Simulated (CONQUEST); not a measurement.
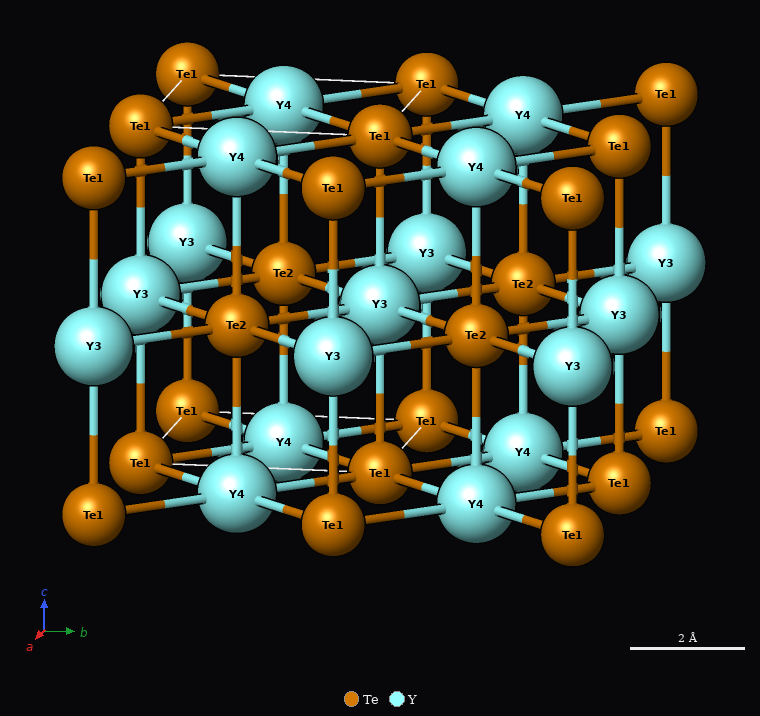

Figure 1. The structure (ball-and-stick view of the cell of the calculation, repeated 2 × 2 × 1, seen slightly off an axis; atoms are numbered from 1 in the order of the input). Near neighbours in the crystal (not all of them lie inside the picture): Te has 6 Y at 3.04 Å; Y has 6 Te at 3.04 Å.

**Run report: YTe, single-point calculation at one volume of an equation of state**

YTe (Fm-3m, 4 atoms in the cell), computed with Kohn-Sham DFT of a periodic cell, PBEsol, PseudoDojo NC PBEsol, no spin polarisation (CONQUEST 1.3).

The structure derives from an entry of the Crystallography Open Database. It belongs to a series of runs on one base structure; here: volume scaled by 1.0.

**The input**
```
IO.Title YTe
IO.Coordinates coords.dat
IO.FractionalAtomicCoords T
IO.Iprint 2
IO.Iprint_init 1
General.NumberOfSpecies 2
General.PseudopotentialType hamann
AtomMove.TypeOfRun static
AtomMove.FullStress T
Grid.PointsAlongX 48
Grid.PointsAlongY 48
Grid.PointsAlongZ 60
DM.SolutionMethod diagon
Diag.MPMesh T
Diag.GammaCentred T
Diag.MPMeshX 6
Diag.MPMeshY 6
Diag.MPMeshZ 5
Diag.kT 0.00183747
minE.SCTolerance 1e-6
SC.MaxIters 100
IO.AtomChargeOutput T
%block ChemicalSpeciesLabel
1 127.600 Te
2 88.910 Y
%endblock
```

Command:
```bash
OMP_NUM_THREADS=1 Conquest
```

**The program's output**
```
Simulation cell dimensions:     8.1243 a0 x     8.1243 a0 x    11.4895 a0

      Atomic coordinates (a0)
         Atom         X         Y         Z  Species
            1    0.0000    0.0000    0.0000        1
            2    4.0622    4.0622    5.7448        1
            3    0.0000    0.0000    5.7448        2
            4    4.0622    4.0622    0.0000        2

         Monkhorst-Pack mesh:   6 x   6 x   5 gamma-centred
        This calculation includes non-local pseudopotentials,
         with a maximum core radius of      8.94382930

    Job title: YTe
    Job to be run: static calculation

    Ground state search:
      Support functions represented with PAO basis
      1:1 PAO to SF mapping
      Non-spin-polarised electrons
      Solving for the K matrix using diagonalisation
      Using Fermi-Dirac smearing

    Integration grid size:     48 x   48 x   60

    Integration grid spacing:  0.169 a0 x 0.169 a0 x 0.191 a0

    Number of species:  2
    --------------------------------------------------------
    |   #  mass (au)  Charge (e)  SF Rad (a0)  NSF  Label  |
    --------------------------------------------------------
    |   1    127.600      16.000        7.085   18  Te     |
    |   2     88.910      11.000        9.192   19  Y      |
    --------------------------------------------------------
          SCF tolerance:                 0.00000100
          SCF iterations:               100

    LibXC version:  6. 2. 2
    Using the GGA functional Perdew, Burke & Ernzerhof SOL
    Using the GGA functional Perdew, Burke & Ernzerhof SOL

           radial cut-off to be used is taken to be max PAO cut-off radius for this species:    6.869827

           greatest ang. mom. for making density from PAOs:  2

           radial cut-off to be used is taken to be max PAO cut-off radius for this species:    8.943829

           greatest ang. mom. for making density from PAOs:  2
    Minimum blocs/proc is     2160. Maximum blocs/proc is     2160
    set_atom_dens: In set_atomic_density, electrons :      54.000000000000
 matrix_size & matrix_size_padH =           74          74

    Screened ion int: energy:    -214.516025518359 Ha

    new_SC_potl: Starting.  Tolerance:  0.10000E-05

    PulayMixSC: Starting Pulay mixing, A_up =  0.500 A_dn =  0.500
    PulayMixSC: Spin non-polarised calculation.
          Harris-Foulkes Energy            :      -291.088155919800954 Ha
          GroundState Energy (E-(1/2)TS)   :      -291.088489457854848 Ha
          Free Energy (E-TS)               :      -291.088822995908743 Ha
          DFT Total Energy                 :      -291.080669307477592 Ha
          Total number of electrons        :        53.999999999996831
    PulayMixSC: Pulay iteration     1 residual:              0.83878E-03
          Harris-Foulkes Energy            :      -291.083769516300720 Ha
          GroundState Energy (E-(1/2)TS)   :      -291.084124198237760 Ha
          Free Energy (E-TS)               :      -291.084478880174856 Ha
          DFT Total Energy                 :      -291.083323589405950 Ha
          Total number of electrons        :        54.000040263762273
    PulayMixSC: Pulay iteration     2 residual:              0.29660E-03
          Harris-Foulkes Energy            :      -291.083492828637418 Ha
          GroundState Energy (E-(1/2)TS)   :      -291.083847944218576 Ha
          Free Energy (E-TS)               :      -291.084203059799677 Ha
          DFT Total Energy                 :      -291.083484416815622 Ha
          Total number of electrons        :        54.000066063735481
    PulayMixSC: Pulay iteration     3 residual:              0.79939E-04
          Harris-Foulkes Energy            :      -291.083492368732777 Ha
          GroundState Energy (E-(1/2)TS)   :      -291.083848961419505 Ha
          Free Energy (E-TS)               :      -291.084205554106234 Ha
          DFT Total Energy                 :      -291.083492109983411 Ha
          Total number of electrons        :        54.000075205738092
    PulayMixSC: Pulay iteration     4 residual:              0.26224E-04
          Harris-Foulkes Energy            :      -291.083494075681472 Ha
          GroundState Energy (E-(1/2)TS)   :      -291.083850170914559 Ha
          Free Energy (E-TS)               :      -291.084206266147646 Ha
          DFT Total Energy                 :      -291.083494035834917 Ha
          Total number of electrons        :        54.000078979907180
    PulayMixSC: Pulay iteration     5 residual:              0.34159E-05
          Harris-Foulkes Energy            :      -291.083493925912705 Ha
          GroundState Energy (E-(1/2)TS)   :      -291.083850070662209 Ha
          Free Energy (E-TS)               :      -291.084206215411712 Ha
          DFT Total Energy                 :      -291.083493924898335 Ha
          Total number of electrons        :        54.000080164880735
    PulayMixSC: Pulay iteration     6 residual:              0.20460E-06
    PulayMixSC: Reached SCF tolerance of  0.20460E-06 after      6 iterations
      | Number of electrons      =        54.000080
      |* band energy as 2Tr[K.H] =       -56.821196041817899 Ha
      |  screened ion-ion energy =      -214.516025518358646 Ha
      |  Ha correction           =         0.718834002712646 Ha
      |  XC correction           =       -20.465104878737922 Ha
      | GS Energy as E-(1/2)TS   =      -291.083850070662209 Ha
      | Free Energy as E-TS      =      -291.084206215411712 Ha
      |* Harris-Foulkes energy   =      -291.083493925912705 Ha
      |* DFT total energy        =      -291.083493924898335 Ha
      |  estimated accuracy      =        -0.000000001014371 Ha

    force: Forces on atoms (Ha/a0)
    force:  Atom   X              Y              Z
    force:     1  -0.0000000000   0.0000000000  -0.0000000000
    force:     2  -0.0000000000   0.0000000000   0.0000000000
    force:     3   0.0000000000  -0.0000000000  -0.0000000000
    force:     4   0.0000000000  -0.0000000000  -0.0000000000

    force: Maximum force :        0.00000000(Ha/a0) on atom         3 in z direction
    force: Force Residual:        0.00000000 Ha/a0
    force: Total stress:         -0.63489450     0.00000000     0.00000000 GPa
                             0.00000000    -0.63489450     0.00000000
                             0.00000000     0.00000000     0.09766858
    force: Average pressure:      0.39070680 GPa

    force: Finished force
    get_E_and_F: Change in energy during last step of electronic optimisation:  0.14977E-06

    BIBLIOGRAPHY: Please consider citing the following references in the conquest.bib file

    CONQUEST:         Bowler2002pt, Miyazaki2004, Nakata2020
    Basis:            Bowler2019
    DM:               Bowler:2006xr
    Pseudopotentials: Hamann2013, Bowler2019
    XC references from LibXC:
```

**File coords.dat**
```
    8.1243279972     0.0000000000     0.0000000000
    0.0000000000     8.1243279972     0.0000000000
    0.0000000000     0.0000000000    11.4895348377
4
  0.0000000000   0.0000000000   0.0000000000 1 T T T
  0.5000000000   0.5000000000   0.5000000000 1 T T T
  0.0000000000   0.0000000000   0.5000000000 2 T T T
  0.5000000000   0.5000000000   0.0000000000 2 T T T
```

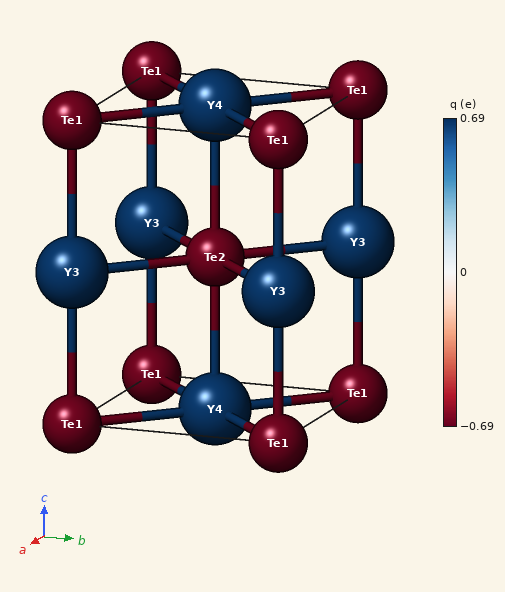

Figure 2. Mulliken charges, as the colour of each atom (ball-and-stick view of the cell of the calculation, seen slightly off an axis; atoms are numbered from 1 in the order of the input). By element: Te −0.65 and Y +0.65 e.

**Summary**

| quantity | value |
| --- | --- |
| outcome | converged |
| space group (tolerance 0.01 Å) | Fm-3m (225) |
| electrons treated | 54 |
| free energy | −7920.8048 eV |
| Fermi energy | −4.095 eV |
| gap on the k-point mesh | none (metallic) |
| pressure | 0.39 GPa |
| largest force (length of the vector) | under 0.001 eV/Å |
| hardware | 1 thread of Intel Xeon @ 2.90GHz (Ice Lake), 32 GiB of memory available, shared host |
| wall time | 98 s |
| peak memory | 1.2 GiB |
